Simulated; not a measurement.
# Electron bands of CsCl

CsCl, cubic, space group Pm3̄m (No. 221), a = 4.123 Å. The bands below were calculated with the LDA functional (a plane-wave cutoff of 420 eV and 6 × 6 × 6 k-points). Dots are the computed points. Zero is the top of the valence band.

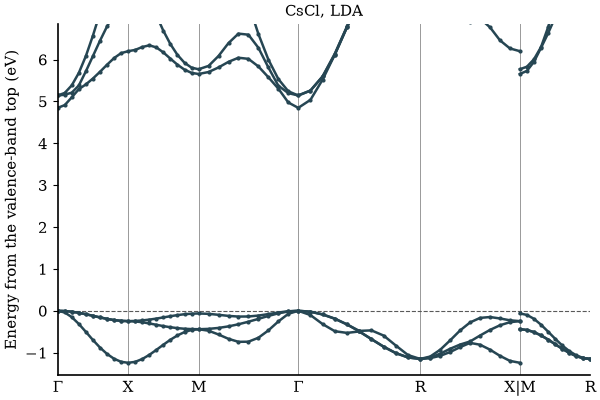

## Exercises

1. Where on the path is the highest filled state?
2. Where is the bottom of the conduction band?
3. Is the gap on this path direct, and how large is it?

## Answers

1. At Γ.
2. At Γ.
3. Direct, 4.85 eV.

LDA as a rule gives too small a gap, so the measured one is probably larger. The run leaves out spin–orbit coupling, which splits some of these bands by up to a few tenths of an eV.

The run (SCF, optical response and bands, LDA, CsCl, 2 atoms, k-mesh 6×6×6, cutoff 420 eV, dense mesh 8×8×8) took 4.4 s on 4 threads of Intel Xeon Platinum 8375C at 2.90GHz (Ice Lake), shared host.
